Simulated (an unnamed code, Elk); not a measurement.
# InF (model structure): optical spectrum from first principles

Aim: the dielectric function of InF (model structure), and the optical constants that follow from it. The cell was made here by substitution or stacking, whether or not such a phase is known. It was built so: All Cl replaced by F in the Cmcm structure of InCl. The cell is first relaxed with the unnamed code.

Calculated with Elk 11.2.3 (patched build); DFT, PBE, all-electron APW+lo, Dirac cores, scalar-relativistic bands, independent-particle optical response without local fields.

## (1) The starting structure

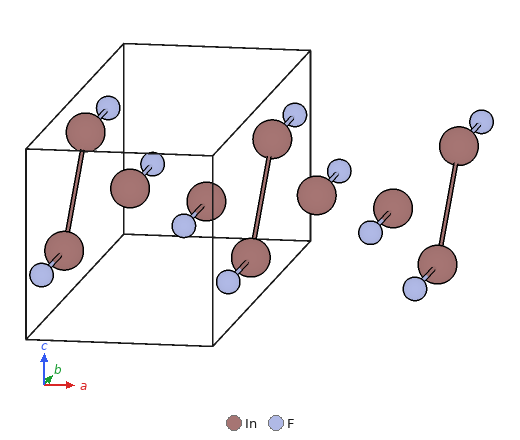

The starting structure, seen slightly off an axis (indium brown, fluorine light blue). 2×1×1 cells are drawn. This picture shows the conventional cell, with its axes. Some periodic images of atoms are drawn too.

## (2) Relaxation

The structure was built or cut out here, so it is relaxed before any spectrum is computed.

This step: DFT, PBE, plane-wave PAW, default files, scalar-relativistic, relaxation (unnamed code).

input.yaml

```yaml
crystal:
  lattice:
    - [1.80434108, -5.09386909, 0.0]
    - [1.80434108, 5.09386909, 0.0]
    - [0.0, 0.0, 3.69777554]
  atoms:
    - { symbol: In, position: [0.60969874, 0.39030126, 0.25] }
    - { symbol: In, position: [0.39030126, 0.60969874, 0.75] }
    - { symbol: F, position: [0.1595731, 0.8404269, 0.75] }
    - { symbol: F, position: [0.8404269, 0.1595731, 0.25] }
kpoints:
  mp_grid: { grid: [7, 7, 6] }
scf:
  occupations: { method: fermi_dirac, width: 0.05 }
hamiltonian:
  xc: pbe
output:
  forces: true
  stress: true
relax:
  f_tol: 0.02
  max_steps: 50
  cell: {}
```

On the command line:

```
> dft run input.yaml --threads 4 --pin off --max-ram 8192MiB --backend cpu --events-out ev --progress --plain --runs-dir out
```

Numbers of over 12 decimals in the logs are rounded to 6 here.

What it wrote:

```text
Engine: dft, aarch64-unknown-linux-gnu
Pseudopotentials: kind: paw
Pseudopotential: In, paw, valence charge 13, recommended cutoff 420 eV (normal), In.paw
Pseudopotential: F, paw, valence charge 7, recommended cutoff 420 eV (normal), F.paw
Functional definition: PBE
  parameter kappa = 0.804
  parameter beta = 0.066725
  exchange = pbe_x(kappa = kappa, mu = beta*pi^2/3)
  correlation = pbe_c(beta = beta)
Crystal: 4 atoms, lattice volume = 67.973 Å³
Basis set: ecut = 420 eV, 1319 PW (Γ), exchange–correlation on 80×80×50 points (8 copies of the dense FFT grid, shifted against one another)
Bands: 24, of which v1, the nominal top of the filled ones, is band 20 counted from 1 (19 counted from 0)
Symmetry: 8 space group operations
Space group: Cmcm (ITA 63), of the structure as read, at distance tolerance 4.1e-5 Å
k-points: 64 of 294
Non-local potential: In, projectors of the file, l = 0: 2, l = 1: 2, l = 2: 2, l = 3: 2
Non-local potential: F, projectors of the file, l = 0: 2, l = 1: 2, l = 2: 1
PAW form: soft (Blöchl's): semilocal exchange-correlation on the pseudo side does not see the compensation charge
PAW one-centre angular grid: In, 590 points (default); XC on 64 Gauss nodes
PAW one-centre angular grid: F, 110 points (default); XC on 64 Gauss nodes
Initial density: superposition of atomic densities (neutral atoms: chi_scale 0, normalization atom), corrected by the library's trained network
Initial wavefunctions: pseudopotential atomic-orbital guess
Functional: x = pbe(κ = 0.804, μ = 0.219515), c = pbe(β = 0.066725)
SCF iter   1: F=—  HF=-12812.701874 eV  |F-HF|=—  |Δ(HF+E_count)|=         —  Δρ=3.62e-3  dr2=9.37e-3  ethr=1.77e-3  ⟨swp⟩=6.0  Hψ=6587  notcnv=0
preconditioner: auto → none  [insulator: Δε(μ)=0.135 eV  Ē_g=15.221 eV  σ=0.050 eV  W_gap=0.53  n_scr=14 (ndim 8)  ℏωp=28.5 eV  f_vac=0.002  D(μ)=0.45/eV (n_scr^D=0)  ε∞_Penn≈4.5]
SCF iter   2: F=—  HF=-12812.700655 eV  |F-HF|=—  |Δ(HF+E_count)|=   1.22e-3  Δρ=1.22e-3  dr2=1.23e-3  ethr=2.34e-5  ⟨swp⟩=2.0  Hψ=3443  notcnv=0
SCF iter   3: F=—  HF=-12812.700648 eV  |F-HF|=—  |Δ(HF+E_count)|=   6.14e-6  Δρ=5.97e-4  dr2=2.09e-4  ethr=3.07e-6  ⟨swp⟩=2.0  Hψ=2689  notcnv=0
SCF iter   4: F=—  HF=-12812.700721 eV  |F-HF|=—  |Δ(HF+E_count)|=   7.28e-5  Δρ=2.45e-4  dr2=3.01e-5  ethr=5.22e-7  ⟨swp⟩=2.6  Hψ=2452  notcnv=0
SCF iter   5: F=—  HF=-12812.700775 eV  |F-HF|=—  |Δ(HF+E_count)|=   5.33e-5  Δρ=4.83e-5  dr2=9.23e-7  ethr=7.52e-8  ⟨swp⟩=2.0  Hψ=2049  notcnv=0
SCF iter   6: F=-12812.700776 eV  HF=-12812.700776 eV  |F-HF|=1.36e-8  |Δ(HF+E_count)|=   1.43e-6  Δρ=4.81e-6  dr2=1.05e-8  ethr=2.50e-10  ⟨swp⟩=5.0  Hψ=6057  notcnv=0
SCF 1 converged in 6 iterations: F = -12812.700776 eV  dr2 = 1.05e-8
  greatest PAW one-centre occupation: 0.985 electrons in one spin orbital (limit 2), on the In atom at site 1 (counted from 0), in its partial waves of l = 2
relax step   1: F+E_penalty+E_count = -12812.70077598 eV  Δ(F+E_penalty+E_count) = +0.000e0 eV  max|allowed force component| = 7.023e-1 eV/Å  Δτ_max = 0.0000 Å  P = +9.864 GPa  Ω = 67.973 Å³  (6 SCF iters, dr2 threshold 1.00e-7 eV, accepted)
Crystal: 4 atoms, lattice volume = 75.302 Å³
Basis set: ecut = 420 eV, 1463 PW (Γ), exchange–correlation on 80×80×50 points (8 copies of the dense FFT grid, shifted against one another)
Initial density: handed on by an earlier stage of this run
Initial wavefunctions: those handed on with the density
iter 1 solved again at ethr=1.48e-3 eV; its pass at ethr=3.10e-3 eV (dr2=5.92e-1 eV) is discarded
SCF iter   1: F=—  HF=-12813.239670 eV  |F-HF|=—  |Δ(HF+E_count)|=         —  Δρ=1.95e-2  dr2=5.91e-1  ethr=1.48e-3  ⟨swp⟩=1.0  Hψ=9641  notcnv=0
preconditioner: auto → Resta (q_TF=auto, 2.455 Å⁻¹)  ε∞=4.3  [insulator: Δε(μ)=0.439 eV  Ē_g=14.960 eV  σ=0.050 eV  W_gap=0.97  n_scr=22 (ndim 8)  ℏωp=27.1 eV  f_vac=0.014  D(μ)=0.01/eV (n_scr^D=0)  ε∞_Penn≈4.3]
SCF iter   2: F=—  HF=-12813.098699 eV  |F-HF|=—  |Δ(HF+E_count)|=   1.41e-1  Δρ=9.36e-3  dr2=5.87e-2  ethr=1.48e-3  ⟨swp⟩=3.0  Hψ=3077  notcnv=0
SCF iter   3: F=—  HF=-12813.083214 eV  |F-HF|=—  |Δ(HF+E_count)|=   1.55e-2  Δρ=2.93e-3  dr2=1.37e-2  ethr=1.47e-4  ⟨swp⟩=3.0  Hψ=3584  notcnv=0
SCF iter   4: F=—  HF=-12813.079783 eV  |F-HF|=—  |Δ(HF+E_count)|=   3.43e-3  Δρ=1.29e-3  dr2=1.15e-3  ethr=3.44e-5  ⟨swp⟩=2.9  Hψ=2795  notcnv=0
SCF iter   5: F=—  HF=-12813.079638 eV  |F-HF|=—  |Δ(HF+E_count)|=   1.46e-4  Δρ=2.45e-4  dr2=3.46e-5  ethr=2.88e-6  ⟨swp⟩=3.0  Hψ=2816  notcnv=0
SCF iter   6: F=—  HF=-12813.079664 eV  |F-HF|=—  |Δ(HF+E_count)|=   2.68e-5  Δρ=4.13e-5  dr2=1.17e-6  ethr=8.66e-8  ⟨swp⟩=3.0  Hψ=2724  notcnv=0
SCF iter   7: F=-12813.079666 eV  HF=-12813.079666 eV  |F-HF|=5.49e-8  |Δ(HF+E_count)|=   1.28e-6  Δρ=8.19e-6  dr2=5.51e-8  ethr=1.00e-9  ⟨swp⟩=4.7  Hψ=4919  notcnv=0
SCF 2 converged in 7 iterations: F = -12813.079666 eV  dr2 = 5.51e-8
relax step   2: F+E_penalty+E_count = -12813.07966563 eV  Δ(F+E_penalty+E_count) = -3.789e-1 eV  max|allowed force component| = 1.353e-1 eV/Å  Δτ_max = 0.0852 Å  P = +3.636 GPa  Ω = 75.302 Å³  energy of the carried Pulay correction = -1.721e-2 eV  (7 SCF iters, dr2 threshold 4.00e-7 eV, accepted)
Crystal: 4 atoms, lattice volume = 80.053 Å³
Basis set: ecut = 420 eV, 1557 PW (Γ), exchange–correlation on 80×80×50 points (8 copies of the dense FFT grid, shifted against one another)
iter 1 solved again at ethr=3.23e-4 eV; its pass at ethr=3.10e-3 eV (dr2=1.29e-1 eV) is discarded
SCF iter   1: F=—  HF=-12813.227566 eV  |F-HF|=—  |Δ(HF+E_count)|=         —  Δρ=1.58e-2  dr2=1.30e-1  ethr=3.23e-4  ⟨swp⟩=1.0  Hψ=9184  notcnv=0
preconditioner: auto → Resta (q_TF=auto, 2.430 Å⁻¹)  ε∞=4.2  [insulator: Δε(μ)=0.408 eV  Ē_g=14.663 eV  σ=0.050 eV  W_gap=0.97  n_scr=26 (ndim 8)  ℏωp=26.2 eV  f_vac=0.030  D(μ)=0.02/eV (n_scr^D=0)  ε∞_Penn≈4.2]
SCF iter   2: F=—  HF=-12813.184240 eV  |F-HF|=—  |Δ(HF+E_count)|=   4.33e-2  Δρ=7.47e-3  dr2=2.67e-2  ethr=3.23e-4  ⟨swp⟩=2.0  Hψ=2252  notcnv=0
SCF iter   3: F=—  HF=-12813.174472 eV  |F-HF|=—  |Δ(HF+E_count)|=   9.77e-3  Δρ=2.96e-3  dr2=5.81e-3  ethr=6.68e-5  ⟨swp⟩=2.0  Hψ=3005  notcnv=0
SCF iter   4: F=—  HF=-12813.173087 eV  |F-HF|=—  |Δ(HF+E_count)|=   1.39e-3  Δρ=8.47e-4  dr2=3.32e-4  ethr=1.45e-5  ⟨swp⟩=2.0  Hψ=2755  notcnv=0
SCF iter   5: F=—  HF=-12813.173007 eV  |F-HF|=—  |Δ(HF+E_count)|=   8.01e-5  Δρ=1.37e-4  dr2=2.03e-5  ethr=8.30e-7  ⟨swp⟩=2.1  Hψ=2105  notcnv=0
SCF iter   6: F=—  HF=-12813.173011 eV  |F-HF|=—  |Δ(HF+E_count)|=   3.81e-6  Δρ=4.71e-5  dr2=2.24e-6  ethr=5.08e-8  ⟨swp⟩=3.0  Hψ=2686  notcnv=0
[...]
relax step  16: F+E_penalty+E_count = -12813.36512469 eV  Δ(F+E_penalty+E_count) = -1.386e-4 eV  max|allowed force component| = 4.075e-4 eV/Å  Δτ_max = 0.0026 Å  P = +0.016 GPa  Ω = 87.983 Å³  energy of the carried Pulay correction = -2.515e-2 eV  (5 SCF iters, dr2 threshold 6.04e-8 eV, accepted)
relax step  17: F+E_penalty+E_count = -12813.40920017 eV  Δ(F+E_penalty+E_count) = -4.408e-2 eV  max|allowed force component| = 3.914e-3 eV/Å  Δτ_max = 0.0000 Å  P = +0.349 GPa  Ω = 87.983 Å³  stress off target by 1.06e0 GPa  SCF on the basis re-selected at this cell (its energy is not comparable with the rows above)  (8 SCF iters)
relax step  18: F+E_penalty+E_count = -12813.41820473 eV  Δ(F+E_penalty+E_count) = -9.005e-3 eV  max|allowed force component| = 8.480e-3 eV/Å  Δτ_max = 0.0208 Å  P = +0.208 GPa  Ω = 89.321 Å³  energy of the carried Pulay correction = -2.630e-3 eV  (6 SCF iters, dr2 threshold 4.00e-7 eV, accepted)
relax step  19: F+E_penalty+E_count = -12813.41864785 eV  Δ(F+E_penalty+E_count) = -4.431e-4 eV  max|allowed force component| = 9.042e-3 eV/Å  Δτ_max = 0.0292 Å  P = +0.042 GPa  Ω = 91.215 Å³  energy of the carried Pulay correction = -7.008e-3 eV  (6 SCF iters, dr2 threshold 4.00e-7 eV, accepted)
relax step  20: F+E_penalty+E_count = -12813.41872206 eV  Δ(F+E_penalty+E_count) = -7.422e-5 eV  max|allowed force component| = 1.216e-3 eV/Å  Δτ_max = 0.0036 Å  P = +0.004 GPa  Ω = 91.230 Å³  energy of the carried Pulay correction = -7.063e-3 eV  (6 SCF iters, dr2 threshold 1.82e-8 eV, accepted)
relax step  21: F+E_penalty+E_count = -12813.43112243 eV  Δ(F+E_penalty+E_count) = -1.240e-2 eV  max|allowed force component| = 3.492e-3 eV/Å  Δτ_max = 0.0000 Å  P = +0.106 GPa  Ω = 91.230 Å³  stress off target by 3.63e-1 GPa  SCF on the basis re-selected at this cell (its energy is not comparable with the rows above)  (7 SCF iters)
relax step  22: F+E_penalty+E_count = -12813.42995743 eV  Δ(F+E_penalty+E_count) = +1.165e-3 eV  max|allowed force component| = 8.327e-3 eV/Å  Δτ_max = 0.0273 Å  P = +0.010 GPa  Ω = 93.269 Å³  energy of the carried Pulay correction = -4.082e-3 eV  (6 SCF iters, dr2 threshold 3.29e-7 eV, accepted)
relax step  23: F+E_penalty+E_count = -12813.42991050 eV  Δ(F+E_penalty+E_count) = +4.693e-5 eV  max|allowed force component| = 5.930e-2 eV/Å  Δτ_max = 0.0105 Å  P = -0.173 GPa  Ω = 93.041 Å³  energy of the carried Pulay correction = -3.584e-3 eV  (9 SCF iters, rejected (line search))
relax step  24: F+E_penalty+E_count = -12813.43020372 eV  Δ(F+E_penalty+E_count) = -2.463e-4 eV  max|allowed force component| = 9.487e-4 eV/Å  Δτ_max = 0.0021 Å  P = -0.009 GPa  Ω = 93.183 Å³  energy of the carried Pulay correction = -3.895e-3 eV  (9 SCF iters, accepted)
relax step  25: F+E_penalty+E_count = -12813.43066209 eV  Δ(F+E_penalty+E_count) = -4.584e-4 eV  max|allowed force component| = 3.845e-4 eV/Å  Δτ_max = 0.0027 Å  P = +0.001 GPa  Ω = 92.986 Å³  energy of the carried Pulay correction = -3.469e-3 eV  (8 SCF iters, accepted)
relax step  26: F+E_penalty+E_count = -12813.43505055 eV  Δ(F+E_penalty+E_count) = -4.388e-3 eV  max|allowed force component| = 1.251e-3 eV/Å  Δτ_max = 0.0000 Å  P = +0.028 GPa  Ω = 92.986 Å³  stress off target by 1.21e-1 GPa  SCF on the basis re-selected at this cell (its energy is not comparable with the rows above)  (6 SCF iters)
relax step  27: F+E_penalty+E_count = -12813.43470853 eV  Δ(F+E_penalty+E_count) = +3.420e-4 eV  max|allowed force component| = 2.670e-3 eV/Å  Δτ_max = 0.0066 Å  P = +0.027 GPa  Ω = 93.403 Å³  energy of the carried Pulay correction = -7.520e-4 eV  (6 SCF iters, dr2 threshold 3.64e-8 eV, accepted)
relax step  28: F+E_penalty+E_count = -12813.43445808 eV  Δ(F+E_penalty+E_count) = +2.505e-4 eV  max|allowed force component| = 2.517e-3 eV/Å  Δτ_max = 0.0014 Å  P = +0.014 GPa  Ω = 93.545 Å³  energy of the carried Pulay correction = -1.025e-3 eV  (8 SCF iters, accepted)
iter 1 solved again at ethr=5.27e-8 eV; its pass at ethr=3.10e-3 eV (dr2=2.11e-5 eV) is discarded
SCF iter   1: F=—  HF=-12813.435479 eV  |F-HF|=—  |Δ(HF+E_count)|=         —  Δρ=7.59e-5  dr2=6.82e-7  ethr=5.27e-8  ⟨swp⟩=3.4  Hψ=11007  notcnv=0
preconditioner: auto → Resta (q_TF=auto, 2.368 Å⁻¹)  ε∞=3.8  [insulator: Δε(μ)=1.695 eV  Ē_g=14.569 eV  σ=0.050 eV  W_gap=1.00  n_scr=18 (ndim 8)  ℏωp=24.3 eV  f_vac=0.107  D(μ)=0.00/eV (n_scr^D=0)  ε∞_Penn≈3.8]
SCF iter   2: F=—  HF=-12813.435623 eV  |F-HF|=—  |Δ(HF+E_count)|=   1.44e-4  Δρ=3.66e-5  dr2=1.86e-7  ethr=1.70e-9  ⟨swp⟩=2.0  Hψ=2816  notcnv=0
SCF iter   3: F=—  HF=-12813.435630 eV  |F-HF|=—  |Δ(HF+E_count)|=   6.91e-6  Δρ=1.31e-5  dr2=3.54e-8  ethr=4.65e-10  ⟨swp⟩=2.0  Hψ=2072  notcnv=0
SCF iter   4: F=—  HF=-12813.435631 eV  |F-HF|=—  |Δ(HF+E_count)|=   5.64e-7  Δρ=1.22e-6  dr2=6.58e-10  ethr=8.86e-11  ⟨swp⟩=2.0  Hψ=2816  notcnv=0
SCF iter   5: F=—  HF=-12813.435631 eV  |F-HF|=—  |Δ(HF+E_count)|=  4.67e-10  Δρ=3.28e-7  dr2=5.14e-11  ethr=1.64e-12  ⟨swp⟩=2.0  Hψ=2816  notcnv=0
SCF iter   6: F=-12813.435631 eV  HF=-12813.435631 eV  |F-HF|=7.28e-12  |Δ(HF+E_count)|=  6.18e-11  Δρ=9.59e-8  dr2=7.94e-12  ethr=1.00e-12  ⟨swp⟩=4.0  Hψ=4864  notcnv=0
SCF 29 converged in 6 iterations: F = -12813.435631 eV  dr2 = 7.94e-12
relax step  29: F+E_penalty+E_count = -12813.43563064 eV  Δ(F+E_penalty+E_count) = -1.173e-3 eV  max|allowed force component| = 2.811e-3 eV/Å  Δτ_max = 0.0000 Å  P = +0.020 GPa  Ω = 93.545 Å³  stress off target by 3.32e-2 GPa  SCF on the basis re-selected at this cell (its energy is not comparable with the rows above)  (6 SCF iters)
basis re-selected at this cell: Δ(F+E_penalty+E_count) = -1.173e-3 eV, ΔP = +0.006 GPa vs the last step (what re-selecting the basis moved, of the pressure what is left beyond the Pulay correction that the steps carried, after the strain that the cell walked since its last selection, with what the two solves' SCF thresholds leave and, on support functions, any second-order correction that the steps lacked; it is no m [...]
SCF converged after 6 iterations
Free energy (F): -12813.435631 eV
Harris-Foulkes:  -12813.435631 eV  (|F-HF|=7.28e-12)
Internal energy: -12813.435631 eV  (E = F + TS)
E sigma→0 (E₀):  -12813.435631 eV
Fermi energy:    5.417034 eV
--- Per-component energies (eV) ---
  E_band       = -226.945407
  E_kinetic    = 889.321885
  E_local      = -4311.733371  (includes V_loc(G=0)·N_el)
  E_nonlocal   = 879.179127
  E_hartree    = 1720.577102
  E_xc         = -591.240840
  E_vxc        = -403.171600  (∫ρ·V_xc dr)
  E_paw        = -8700.193001  (= ΣΔE_a)
  E_vpaw       = -721.699686  (= ΣTr[D̂ρ^β])
  E_aug_tail   = 0.004127  (compensation charges beyond the density's cutoff)
  E_ewald      = -2699.350661
  E_smearing   = -0.000000  (= −TS)
  E_closure    = 0.000000  (closes the sum)
  Σ components = -12813.435631   (vs F -12813.435631, Δ=0.00e0)
--- Forces (eV/Å), atoms counted from 1 ---
  atom   1  In     0.00000000    -0.00202978     0.00000000
  atom   2  In     0.00000000     0.00202978     0.00000000
  atom   3  F      0.00000000    -0.00281132     0.00000000
  atom   4  F      0.00000000     0.00281132     0.00000000
  max |Σ_I F_I| component: 4.34e-19 eV/Å
--- Stress (GPa, compression-positive) ---
        0.026686       0.000000       0.000000
        0.000000       0.033227       0.000000
        0.000000       0.000000       0.000055
  P = ⅓ Tr σ = 0.0200 GPa (0.200 kbar)
--- Relaxed structure (24 steps of the walk, 22 accepted, 5 SCFs on fresh bases) ---
  F+E_penalty+E_count = -12813.43563064 eV   max|allowed force component| = 2.811e-3 eV/Å   (the final SCF, on the basis selected at the relaxed cell)
  cell:  # Å, volume = 93.5445 Å³
    - [1.845075, -6.815883, 0.0]
    - [1.845075, 6.815883, 0.0]
    - [0.0, 0.0, 3.719224]
  atoms:
    - { symbol: In, position: [0.635489, 0.364511, 0.25] }
    - { symbol: In, position: [0.364511, 0.635489, 0.750000] }
    - { symbol: F, position: [0.194252, 0.805748, 0.750000] }
    - { symbol: F, position: [0.805748, 0.194252, 0.25] }
```

The job ended after 40 s (4 threads of Arm Neoverse V2, shared host; peak memory 0.48 GiB).

Step by step (22 of 29):

```tsv
step	energy less that of the first step (eV)	largest force component (eV/Å)	pressure (GPa)	volume (Å³)
1	0.0000	0.7023	9.86	67.97
2	-0.3789	0.1353	3.64	75.30
4	-0.4863	0.0823	-0.48	81.42
5	-0.4908	0.0375	-0.07	80.84
6	-0.4920	0.0065	-0.12	80.64
8	-0.4937	0.0091	0.02	80.11
9	-0.4938	0.0062	0.01	80.06
10*	-0.6068	0.0138	1.98	80.06
12	-0.6644	0.1680	0.92	86.21
13	-0.6133	0.4001	-1.37	89.89
14	-0.6636	0.0397	0.17	87.93
16	-0.6643	0.0004	0.02	87.98
17*	-0.7084	0.0039	0.35	87.98
18	-0.7174	0.0085	0.21	89.32
20	-0.7179	0.0012	0.00	91.23
21*	-0.7303	0.0035	0.11	91.23
22	-0.7292	0.0083	0.01	93.27
24	-0.7294	0.0009	-0.01	93.18
25	-0.7299	0.0004	0.00	92.99
26*	-0.7343	0.0013	0.03	92.99
28	-0.7337	0.0025	0.01	93.54
29*	-0.7349	0.0028	0.02	93.54
```

Relaxation steps marked * repeat the geometry before them on a plane-wave basis chosen anew for their cell, so energy and pressure can jump there. Other such steps can lie between the rows shown. Relaxation steps 13, 23 were tried and not accepted.

The run keeps the 8 symmetry operations that it works with, so distortions that break them were not tested.

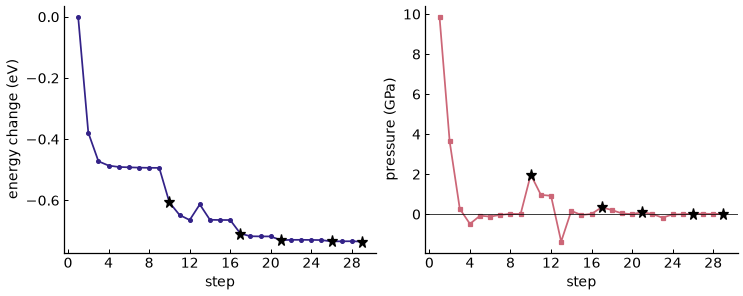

Energy and pressure along the relaxation. Stars mark steps on a basis chosen anew.

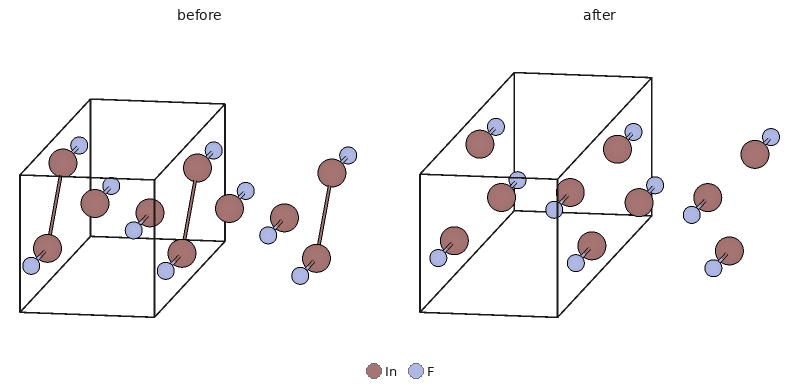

Before and after, at one scale.

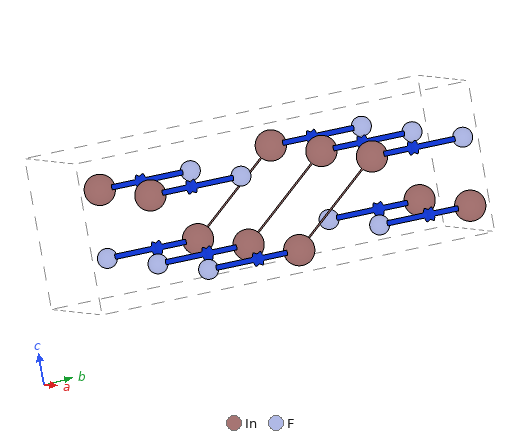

Displacements in the relaxation, exaggerated, measured against the changing cell; the longest in the cell stands for 0.47 Å. 2×1×1 conventional cells are drawn. Some periodic images of atoms are drawn too.

```tsv
cell as run	before	after	change
a (Å)	5.404	7.061	+30.7 %
b (Å)	5.404	7.061	+30.7 %
c (Å)	3.698	3.719	+0.6 %
γ (°)	140.99	149.71	+6.2 %
volume (Å³/atom)	16.99	23.39	+37.6 %
```

The atoms that moved most (Å, as changes of fractional coordinates times the final cell):

```tsv
atom	dx	dy	dz	length
F4	0.000	0.473	0.000	0.473
F3	0.000	-0.473	0.000	0.473
In2	0.000	0.352	0.000	0.352
In1	0.000	-0.352	0.000	0.352
```

The relaxed structure:

```cif
data_structure
_symmetry_space_group_name_H-M 'P 1'
_symmetry_Int_Tables_number 1
_cell_length_a 7.0612
_cell_length_b 7.0612
_cell_length_c 3.7192
_cell_angle_alpha 90.000
_cell_angle_beta 90.000
_cell_angle_gamma 149.706
_cell_volume 93.54
loop_
_atom_site_label
_atom_site_type_symbol
_atom_site_fract_x
_atom_site_fract_y
_atom_site_fract_z
_atom_site_occupancy
In1 In 0.63549 0.36451 0.25000 1
In2 In 0.36451 0.63549 0.75000 1
F3 F 0.19425 0.80575 0.75000 1
F4 F 0.80575 0.19425 0.25000 1
```

The relaxation ends with a largest force component of 0.0028 eV/Å and a pressure of 0.02 GPa.

(Part 1 of 2 ends here.)

[Machine, clock and banner lines and Python warnings are left out of the logs.]

[Logs are printed without paths, hosts, clocks, repeated set-up lines and the standing remarks that a program may print on its own settings, such as how far it seeks lower states.]

[Hosts, paths, dates, database ids (printed as entryN), source tags and the programs' standing remarks are cut or masked in the printed files.]
